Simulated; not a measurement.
## Angle-resolved view of the (111) face of bcc Li (18-atom slab)

Wanted: the bands by layer, the work function or ionisation potential, and valence spectra of the (111) face of bcc Li (18-atom slab).

Calculated with an electronic-structure code; DFT, PBEsol, plane-wave PAW, default files, scalar-relativistic.

**1. The structure**

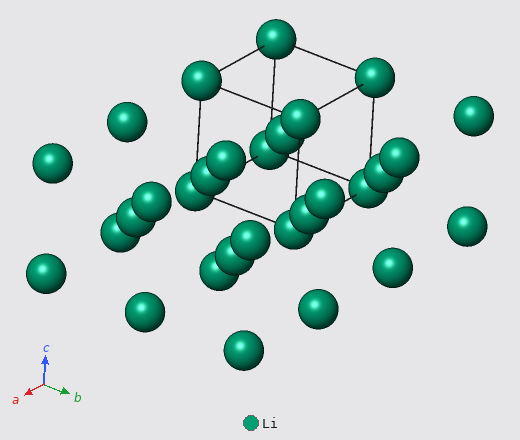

Start, viewed from a free direction; lithium teal. 3×2×1 cells are drawn. This picture shows the conventional cell, with its axes. Some periodic images of atoms are drawn too.

Coordinates:

```cif
data_structure
_symmetry_space_group_name_H-M 'Im-3m'
_symmetry_Int_Tables_number 229
_cell_length_a 3.5093
_cell_length_b 3.5093
_cell_length_c 3.5093
_cell_angle_alpha 90.000
_cell_angle_beta 90.000
_cell_angle_gamma 90.000
_cell_volume 43.22
loop_
_atom_site_label
_atom_site_type_symbol
_atom_site_symmetry_multiplicity
_atom_site_Wyckoff_symbol
_atom_site_fract_x
_atom_site_fract_y
_atom_site_fract_z
_atom_site_occupancy
Li1 Li 2 a 0.00000 0.00000 0.00000 1
```

**2. The crystal that the slab is cut from**

The crystal itself, as given and without relaxation, is the reference for what the surface changes.

Contents of input.yaml:

```yaml
crystal:
  lattice:
    - [-1.75465, 1.75465, 1.75465]
    - [1.75465, -1.75465, 1.75465]
    - [1.75465, 1.75465, -1.75465]
  atoms:
    - { symbol: Li, position: [0.0, 0.0, 0.0] }
kpoints:
  mp_grid: { grid: [16, 16, 16] }
scf:
  occupations: { method: fermi_dirac, width: 0.05 }
  n_extra_bands: 12
hamiltonian:
  xc: pbesol
  pseudopotentials: { kind: paw }
output:
  forces: true
  stress: true
  efg: { contact_densities: true }
  dos:
    projected: true
    de: 0.05
    e_range: [-30, 12]
    nscf_kmesh: { grid: [22, 22, 22] }
```

Command:

```
$ dft run input.yaml --threads 4 --pin off --max-ram 10240MiB --backend cpu --events-out ev --progress --plain --runs-dir out
```

Numbers of over 12 decimals in the logs are rounded to 6 here.

Log:

```text
scf.n_extra_bands = 12 over 2 filled bands (N_el = 3.0): the run solves 14 bands
Engine: dft, aarch64-unknown-linux-gnu
Pseudopotentials: kind: paw
Pseudopotential: Li, paw, valence charge 3, recommended cutoff 420 eV (normal), Li.paw
Functional definition: PBEsol
  exchange = pbesol_x
  correlation = pbesol_c
Crystal: 1 atoms, lattice volume = 21.609 Å³
Basis set: ecut = 420 eV, 429 PW (Γ), exchange–correlation on 48×48×48 points (8 copies of the dense FFT grid, shifted against one another)
Bands: 14, of which v1, the nominal top of the filled ones, is band 2 counted from 1 (1 counted from 0)
Symmetry: 48 space group operations
Space group: Im-3m (ITA 229), of the structure as read, at distance tolerance 2.8e-5 Å
k-points: 145 of 4096
Non-local potential: Li, projectors of the file, l = 0: 3, l = 1: 2, l = 2: 1
PAW form: soft (Blöchl's): semilocal exchange-correlation on the pseudo side does not see the compensation charge
PAW one-centre angular grid: Li, 110 points (default); XC on 64 Gauss nodes
Initial density: superposition of atomic densities (neutral atoms: chi_scale 0, normalization atom), corrected by the library's trained network
Initial wavefunctions: pseudopotential atomic-orbital guess
Functional: x = pbesol(κ = 0.804, μ = 0.123457), c = pbesol(β = 0.046)
SCF iter   1: F=—  HF=-202.996991 eV  |F-HF|=—  |Δ(HF+E_count)|=         —  Δρ=1.40e-3  dr2=1.27e-4  ethr=1.77e-3  ⟨swp⟩=4.5  Hψ=9878  notcnv=0  defer=413
preconditioner: auto → none  [metal: Δε(μ)=0.036 eV  Ē_g=21.195 eV  σ=0.050 eV  W_gap=0.18  n_scr=0 (ndim 8)  ℏωp=8.0 eV  f_vac=0.000  D(μ)=0.55/eV (n_scr^D=0)]
SCF iter   2: F=—  HF=-202.996508 eV  |F-HF|=—  |Δ(HF+E_count)|=   4.83e-4  Δρ=5.38e-4  dr2=1.80e-5  ethr=4.23e-6  ⟨swp⟩=2.0  Hψ=3371  notcnv=0  defer=668
SCF iter   3: F=—  HF=-202.996425 eV  |F-HF|=—  |Δ(HF+E_count)|=   8.33e-5  Δρ=1.89e-5  dr2=4.56e-8  ethr=6.00e-7  ⟨swp⟩=2.0  Hψ=1391  notcnv=0  defer=668
iter 4 did not close the SCF: its close was put off for the readings that it lacked (scf_convergence_deferred on its scf_iter line)
SCF iter   4: F=-202.996425 eV  HF=-202.996425 eV  |F-HF|=7.14e-10  |Δ(HF+E_count)|=   4.23e-7  Δρ=1.63e-6  dr2=3.34e-10  ethr=1.52e-9  ⟨swp⟩=2.0  Hψ=1392  notcnv=0  defer=668
iter 5 did not close the SCF: its close was put off for the readings that it lacked (scf_convergence_deferred on its scf_iter line)
SCF iter   5: F=-202.996425 eV  HF=-202.996425 eV  |F-HF|=5.68e-14  |Δ(HF+E_count)|=  7.53e-10  Δρ=2.59e-8  dr2=4.35e-14  ethr=1.11e-11  ⟨swp⟩=2.4  Hψ=1398  notcnv=0  defer=668
SCF iter   6: F=-202.996425 eV  HF=-202.996425 eV  |F-HF|=0.00e0  |Δ(HF+E_count)|=  5.68e-14  Δρ=7.65e-10  dr2=4.52e-17  ethr=1.00e-12  ⟨swp⟩=5.2  Hψ=8731  notcnv=0
SCF 1 converged in 6 iterations: F = -202.996425 eV  dr2 = 4.52e-17
  greatest PAW one-centre occupation: 0.999 electrons in one spin orbital (limit 2), on the Li atom at site 0 (counted from 0), in its partial waves of l = 0
NSCF: frozen V_eff on 328 k-points
SCF converged after 6 iterations
Free energy (F): -202.996425 eV
Harris-Foulkes:  -202.996425 eV  (|F-HF|=0.00e0)
Internal energy: -202.992116 eV  (E = F + TS)
E sigma→0 (E₀):  -202.994270 eV
Entropy (-TS):   -0.004309 eV (-4.309 meV/atom)
Fermi energy:    0.816696 eV
--- Per-component energies (eV) ---
  E_band       = -90.946376
  E_kinetic    = 20.952148
  E_local      = -133.908361  (includes V_loc(G=0)·N_el)
  E_nonlocal   = -33.222638
  E_hartree    = 39.754239
  E_xc         = -9.785655
  E_vxc        = -12.665770  (∫ρ·V_xc dr)
  E_paw        = -19.584264  (= ΣΔE_a)
  E_vpaw       = -11.610244  (= ΣTr[D̂ρ^β])
  E_aug_tail   = 0.000010  (compensation charges beyond the density's cutoff)
  E_ewald      = -67.197595
  E_smearing   = -0.004309  (= −TS)
  E_closure    = -0.000000  (closes the sum)
  Σ components = -202.996425   (vs F -202.996425, Δ=0.00e0)
--- Forces (eV/Å), atoms counted from 1 ---
  atom   1  Li     0.00000000     0.00000000    -0.00000000
  max |Σ_I F_I| component: 1.62e-32 eV/Å
--- Stress (GPa, compression-positive) ---
       -0.798606      -0.000000       0.000000
       -0.000000      -0.798606       0.000000
        0.000000      -0.000000      -0.798606
  P = ⅓ Tr σ = -0.7986 GPa (-7.986 kbar)
--- PAW observables at the nuclei: V_zz in 10²¹ V/m², potentials from the cell's mean, atoms counted from 1 ---
  atom   1  Li V_zz =    +0.000000   η = 0.0000   by run symmetry: forbidden
            electrostatic potential = -160.576647 V   contact ρ = 93.249284 e/Å³
--- Band table (eV; the first three rows and the last of 145) ---
  k-point 0: bands = [-45.2243, -2.6561, 14.8472, 14.8472, 14.8472, 19.3810, ... 8 higher]
  k-point 1: bands = [-45.2237, -2.5838, 14.3582, 14.4831, 14.7227, 18.2998, ... 8 higher]
  k-point 2: bands = [-45.2219, -2.3670, 12.9429, 13.7092, 14.3698, 17.2906, ... 8 higher]
  k-point 144: bands = [-45.1976, 6.1318, 6.1318, 6.1318, 8.3111, 8.3111, ... 8 higher]
```

Wall time 1.5 s (4 threads of Arm Neoverse V1, shared host); peak memory 0.3 GiB; 5 s of CPU time.

This step gave:

```yaml
free_energy: -202.9964 eV
energy_at_zero_smearing: -202.9943 eV
smearing_term_ts: 0.004309 eV
fermi_energy: 0.8167 eV
symmetry_operations: 48
pressure: -0.7986 GPa
zero_of_energy: Fermi level
share_of_occupied_states_in_no_projected_shell: 0.0882 of the occupied states in the window
dos_at_the_fermi_level: 0.485 states/eV/cell
```

This run's widths, added to any smearing of the DOS itself: Gaussian 0.35 eV, Lorentzian 0.1 eV. The intensity by binding energy, zero at the Fermi level; values in % of the maximum within 13 eV:

```tsv
binding energy (eV)	21.2 eV	100 eV	1486.7 eV = 5414.7 eV = 8047.8 eV
-1.0	1.22	1.22	1.22
-0.5	3.40	3.37	3.35
0.0	52.1	51.2	50.8
0.5	99.8	99.6	99.5
1.0	96.3	97.2	97.4
1.5	88.0	89.2	89.6
2.0	76.9	78.2	78.6
2.5	62.8	63.9	64.3
3.0	43.3	44.1	44.4
3.5	11.4	11.6	11.7
4.0	1.32	1.34	1.35
4.5	0.675	0.685	0.688
```

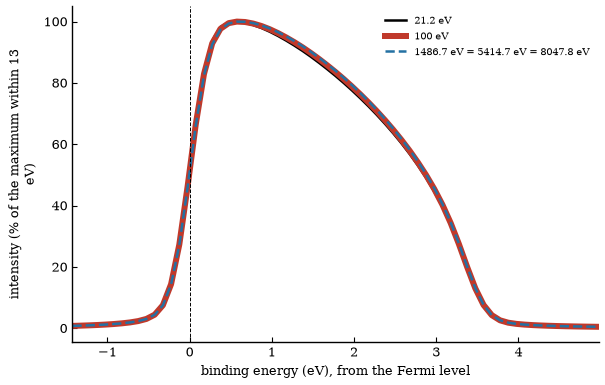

Intensity against binding energy.

Recipe: projected DOS times atomic cross section and asymmetry factor (linear light, 54.7° from the polarisation), occupied states only, Fermi edge at 300 K, a Lorentzian width of 0.1 eV growing by 0 eV per eV of binding energy, and a resolution of 0.35 eV. Curves are cut 10 eV under the photon energy, above any shell that the free atom's threshold puts out of reach, or at the lower edge of the window: 5 eV at 21.2 eV, 5 eV at 100 eV, 5 eV at 1486.7 eV, 5 eV at 5414.7 eV and 5 eV at 8047.8 eV. Matrix elements of the solid and inelastic losses aren't modelled, nor non-dipole terms, which matter above 3 keV.

Share of each shell in the spectrum's area (%), by photon energy:

```tsv
shell	21.2 eV	100 eV	1486.7 eV	5414.7 eV	8047.8 eV
Li 2s	98.5	99.6	100.0	100.0	100.0
Li 2p*	1.5	0.4	0.0	0.0	0.0
```

Cross sections used, in Mb an electron:

```tsv
shell	21.2 eV	100 eV	1486.7 eV	5414.7 eV	8047.8 eV
Li 2s	0.47	0.018	1.1e-5	1.7e-7	4.6e-8
Li 2p*	0.075	8.0e-4	3.3e-8	1.5e-10	2.3e-11
```

At the Fermi level the DOS is 0.48 states/eV a cell.

**3. Relaxing the atoms**

System of this step: Li. The cell holds 18 atoms: 18 Li. Its edges and angles: a = 4.963 Å, b = 4.963 Å, c = 30.222 Å, α = 90.0°, β = 90.0°, γ = 60.0°. It derives from Li. How the cell was made: stoichiometric; both faces alike. Regions: L1, 1 atom (1 Li); L2, 1 atom (1 Li); L3, 1 atom (1 Li); mid, 4 atoms (4 Li); rest, 11 atoms (11 Li). Vacuum lies along c.

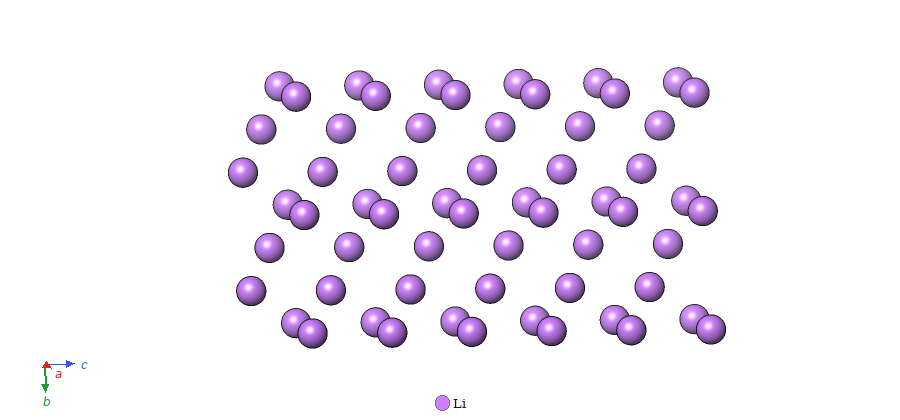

The cell of this step (lithium purple). 1×2×1 cells are drawn. Some periodic images of atoms are drawn too.

Levels and vacuum steps follow bond lengths, so the atoms are relaxed first. 6 atoms are held to stand for the bulk.

Contents of input.yaml:

```yaml
crystal:
  lattice:
    - [4.9628996544, 0.0, 0.0]
    - [2.4814498272, 4.2979971772, 0.0]
    - [0.0, 0.0, 30.2218100472]
  atoms:
    - { symbol: Li, position: [0.0, 0.0, 0.784923537] }
    - { symbol: Li, position: [0.333333333, 0.333333333, 0.751403121] }
    - { symbol: Li, position: [0.666666667, 0.666666667, 0.717882705] }
    - { symbol: Li, position: [0.0, 0.0, 0.684362289] }
    - { symbol: Li, position: [0.333333333, 0.333333333, 0.650841873] }
    - { symbol: Li, position: [0.666666667, 0.666666667, 0.617321457] }
    - { symbol: Li, position: [0.0, 0.0, 0.58380104] }
    - { symbol: Li, position: [0.333333333, 0.333333333, 0.550280624] }
    - { symbol: Li, position: [0.666666667, 0.666666667, 0.516760208] }
    - { symbol: Li, position: [0.0, 0.0, 0.483239792] }
    - { symbol: Li, position: [0.333333333, 0.333333333, 0.449719376] }
    - { symbol: Li, position: [0.666666667, 0.666666667, 0.41619896] }
    - { symbol: Li, position: [0.0, 0.0, 0.382678543] }
    - { symbol: Li, position: [0.333333333, 0.333333333, 0.349158127] }
    - { symbol: Li, position: [0.666666667, 0.666666667, 0.315637711] }
    - { symbol: Li, position: [0.0, 0.0, 0.282117295] }
    - { symbol: Li, position: [0.333333333, 0.333333333, 0.248596879] }
    - { symbol: Li, position: [0.666666667, 0.666666667, 0.215076463] }
kpoints:
  mp_grid: { grid: [6, 6, 1] }
scf:
  occupations: { method: fermi_dirac, width: 0.05 }
  n_extra_bands: 14
hamiltonian:
  xc: pbesol
  pseudopotentials: { kind: paw }
output:
  forces: true
  write_potential: true
  volumetric_format: []
relax:
  f_tol: 0.03
  max_steps: 45
  constraints: [{ sites: [6, 7, 8, 9, 10, 11] }]
```

Log:

```text
[...]
Crystal: 18 atoms, lattice volume = 644.647 Å³
Basis set: ecut = 420 eV, 12575 PW (Γ), exchange–correlation on 72×72×432 points (8 copies of the dense FFT grid, shifted against one another)
Bands: 41, of which v1, the nominal top of the filled ones, is band 27 counted from 1 (26 counted from 0)
Symmetry: 12 space group operations
[...]
k-points: 7 of 36
[...]
SCF iter   1: F=—  HF=-3652.419867 eV  |F-HF|=—  |Δ(HF+E_count)|=         —  Δρ=1.36e-3  dr2=6.58e-2  ethr=1.77e-3  ⟨swp⟩=12.9  Hψ=1977  notcnv=0  defer=1
[...]
SCF iter   6: F=-3652.412091 eV  HF=-3652.412091 eV  |F-HF|=5.28e-8  |Δ(HF+E_count)|=   3.68e-8  Δρ=1.09e-6  dr2=5.55e-8  ethr=2.06e-9  ⟨swp⟩=8.3  Hψ=1682  notcnv=0
SCF 1 converged in 6 iterations: F = -3652.412091 eV  dr2 = 5.55e-8
[...]
relax step   1: F+E_penalty+E_count = -3652.41209112 eV  Δ(F+E_penalty+E_count) = +0.000e0 eV  max|allowed force component| = 2.019e-1 eV/Å  Δτ_max = 0.0000 Å  (6 SCF iters, dr2 threshold 2.25e-5 eV, accepted)
[...]
iter 1 solved again at ethr=2.32e-4 eV; its pass at ethr=3.10e-3 eV (dr2=1.25e-1 eV) is discarded
[...]
SCF iter   5: F=-3652.480310 eV  HF=-3652.480311 eV  |F-HF|=1.02e-6  |Δ(HF+E_count)|=   4.56e-8  Δρ=4.78e-6  dr2=1.30e-6  ethr=4.72e-9  ⟨swp⟩=8.7  Hψ=1603  notcnv=0
SCF 2 converged in 5 iterations: F = -3652.480310 eV  dr2 = 1.30e-6
[...]
relax step   2: F+E_penalty+E_count = -3652.48030954 eV  Δ(F+E_penalty+E_count) = -6.822e-2 eV  max|allowed force component| = 6.330e-2 eV/Å  Δτ_max = 0.1943 Å  (5 SCF iters, dr2 threshold 2.55e-6 eV, accepted)
SCF iter   1: F=—  HF=-3652.517572 eV  |F-HF|=—  |Δ(HF+E_count)|=         —  Δρ=1.48e-3  dr2=3.96e-1  ethr=2.25e-3  ⟨swp⟩=4.1  Hψ=741  notcnv=0  defer=6
[...]
SCF iter   6: F=-3652.497022 eV  HF=-3652.497022 eV  |F-HF|=1.04e-8  |Δ(HF+E_count)|=   7.17e-9  Δρ=9.92e-7  dr2=2.75e-8  ethr=1.85e-10  ⟨swp⟩=9.0  Hψ=1312  notcnv=0
SCF 3 converged in 6 iterations: F = -3652.497022 eV  dr2 = 2.75e-8
relax step   3: F+E_penalty+E_count = -3652.49702233 eV  Δ(F+E_penalty+E_count) = -1.671e-2 eV  max|allowed force component| = 1.797e-2 eV/Å  Δτ_max = 0.1764 Å  (6 SCF iters, accepted)
NSCF: frozen V_eff on 7 k-points
the band table was solved once a step of the walk had ended and its energy, with any forces and stress, was formed, with the checks that follow a solve (1837 applications of the Hamiltonian). They found nothing against the state; the energy, forces and stress were not computed again (output.eigenvalues in the input reference)
WARN: The output density's exchange-correlation potential varies sharply where the density is thin. Do not read a vacuum level from v_tot or v_xc, or from such a field of the output density. On a cell that repeats whose density bears no net charge and no dipole along the vacuum's axis use v_es (v_loc + v_h of the components); under efield.dipole_correction with no amplitude use v_es + v_field, which holds any externa [...]
SCF converged after 6 iterations
Free energy (F): -3652.497022 eV
[...]
Internal energy: -3652.434538 eV  (E = F + TS)
E sigma→0 (E₀):  -3652.465780 eV
Entropy (-TS):   -0.062484 eV (-3.471 meV/atom)
Fermi energy:    -0.595869 eV
[...]
--- Forces (eV/Å), atoms counted from 1 ---
  atom   1  Li    -0.00000000    -0.00000000     0.00807280
  atom   2  Li    -0.00000000    -0.00000000     0.00042204
  atom   3  Li     0.00000000    -0.00000000     0.00342066
  atom   4  Li    -0.00000000    -0.00000000    -0.01254944
  atom   5  Li     0.00000000    -0.00000000     0.01796505
  atom   6  Li    -0.00000000     0.00000000    -0.00853219
  atom   7  Li    -0.00000000     0.00000000    -0.04766946
  atom   8  Li    -0.00000000    -0.00000000    -0.06608964
  atom   9  Li     0.00000000     0.00000000     0.03578825
  atom  10  Li    -0.00000000    -0.00000000    -0.03578825
  atom  11  Li     0.00000000     0.00000000     0.06608964
  atom  12  Li     0.00000000     0.00000000     0.04766946
  atom  13  Li     0.00000000     0.00000000     0.00853219
  atom  14  Li    -0.00000000     0.00000000    -0.01796505
  atom  15  Li     0.00000000     0.00000000     0.01254944
  atom  16  Li     0.00000000     0.00000000    -0.00342066
  atom  17  Li    -0.00000000     0.00000000    -0.00042204
  atom  18  Li     0.00000000     0.00000000    -0.00807280
  max |Σ_I F_I| component: 5.20e-18 eV/Å
--- Band table (eV; the first three rows and the last of 7) ---
  k-point 0: bands = [... 23 lower, -1.6031, -0.8539, 0.0050, 0.7628, 1.5805, 1.6604, 1.6604, 1.7269, ... 10 higher]
  k-point 1: bands = [... 23 lower, -1.4280, -0.6892, 0.1329, 0.1784, 0.3825, 0.5874, 0.7815, 0.8193, ... 10 higher]
  k-point 2: bands = [... 23 lower, -1.2981, -1.0924, -0.9167, -0.7044, -0.2578, -0.2151, -0.0791, 0.1547, ... 10 higher]
  k-point 6: bands = [... 23 lower, -1.7854, -1.4110, -1.4110, -1.3959, -0.8989, -0.8989, -0.8629, -0.2702, ... 10 higher]
--- Relaxed structure (3 steps of the walk, 3 accepted, 0 SCFs on fresh bases) ---
  F+E_penalty+E_count = -3652.49702233 eV   max|allowed force component| = 1.797e-2 eV/Å
  atoms:
    - { symbol: Li, position: [-2.3157516297514124e-18, -1.879591016478393e-18, 0.777700] }
    - { symbol: Li, position: [0.333333, 0.333333, 0.739138] }
    - { symbol: Li, position: [0.666667, 0.666667, 0.717167] }
    - { symbol: Li, position: [-7.429864838735222e-19, -6.030485750336927e-19, 0.682045] }
    - { symbol: Li, position: [0.333333, 0.333333, 0.645159] }
    - { symbol: Li, position: [0.666667, 0.666667, 0.616941] }
    - { symbol: Li, position: [0.0, 0.0, 0.58380104] }
    - { symbol: Li, position: [0.333333, 0.333333, 0.550280624] }
    - { symbol: Li, position: [0.666667, 0.666667, 0.516760208] }
    - { symbol: Li, position: [0.0, 0.0, 0.483240] }
    - { symbol: Li, position: [0.333333, 0.333333, 0.449719376] }
    - { symbol: Li, position: [0.666667, 0.666667, 0.41619896] }
    - { symbol: Li, position: [1.219058414575348e-19, 0, 0.383059] }
    - { symbol: Li, position: [0.333333, 0.333333, 0.354841] }
    - { symbol: Li, position: [0.666667, 0.666667, 0.317955] }
    - { symbol: Li, position: [2.2937462278794733e-19, 1.861730225562345e-19, 0.282833] }
    - { symbol: Li, position: [0.333333, 0.333333, 0.260862] }
    - { symbol: Li, position: [0.666667, 0.666667, 0.222300] }
```

Run time: 11 s. Hardware: 4 threads; peak memory 1.1 GiB; 42 s of CPU time.

Relaxation path:

```tsv
step	energy less that of the first step (eV)	largest force component (eV/Å)
1	0.0000	0.2019
2	-0.0682	0.0633
3	-0.0849	0.0180
```

Forces are held to the 12 operations that the run works with; a distortion that breaks them can't arise in this run.

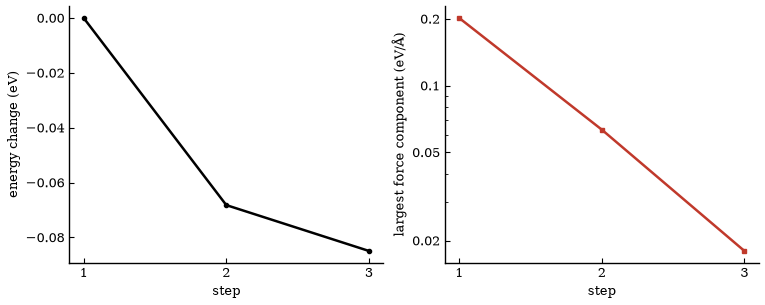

Energy and largest force along the relaxation.

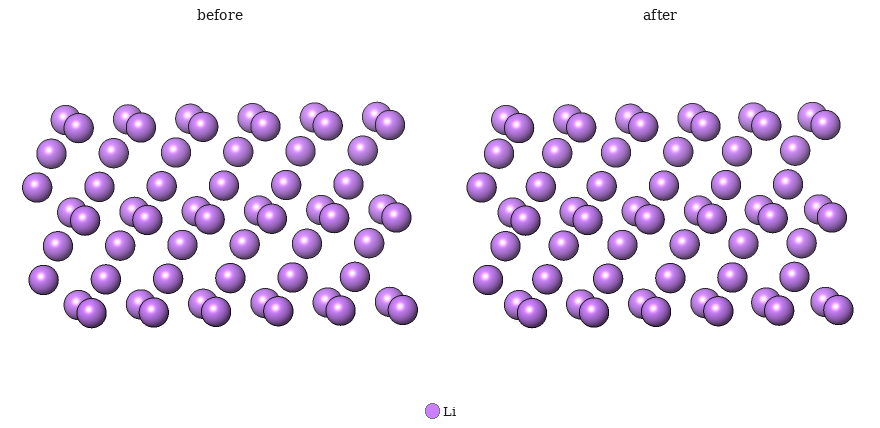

Before and after, at one scale.

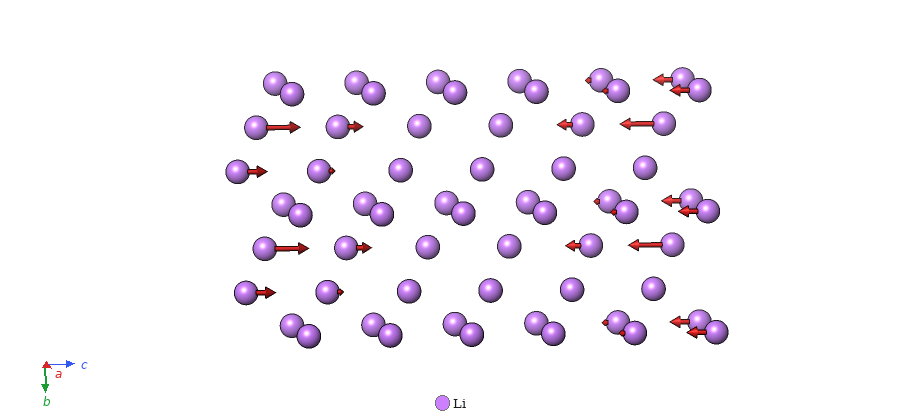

Displacements in the relaxation, exaggerated; the longest in the cell stands for 0.37 Å. 1×2×1 cells are drawn. Some periodic images of atoms are drawn too.

The atoms that moved most (Å):

```tsv
atom	dx	dy	dz	length
Li17	0.000	0.000	0.371	0.371
Li2	0.000	0.000	-0.371	0.371
Li18	0.000	0.000	0.218	0.218
Li1	0.000	0.000	-0.218	0.218
Li5	0.000	0.000	-0.172	0.172
Li14	0.000	0.000	0.172	0.172
Li4	0.000	0.000	-0.070	0.070
Li15	0.000	0.000	0.070	0.070
```

This step gave:

| Item | Value |
| --- | --- |
| free energy | -3652.4970 eV |
| energy at zero smearing | -3652.4658 eV |
| smearing term TS | 0.06248 eV |
| Fermi energy | -0.5959 eV |
| symmetry operations | 12 |
| work function, upper face | 2.905 eV |
| work function, lower face | 2.905 eV |

The relaxation ends 4.7 meV an atom lower, with a largest force component of 0.018 eV/Å on the free atoms.

(Continued in part 2 of 2.)

[Logs are printed without paths, hosts, clocks, repeated set-up lines and the standing remarks that a program may print on its own settings, such as how far it seeks lower states.]

[Hosts, paths, dates, database ids (printed as entryN), source tags and the programs' standing remarks are cut or masked in the printed files.]

[Maps of the electrostatic potential energy from the program leave out the sawtooth potential of an applied field or a dipole correction, so their vacuum need not be flat; work functions include it.]
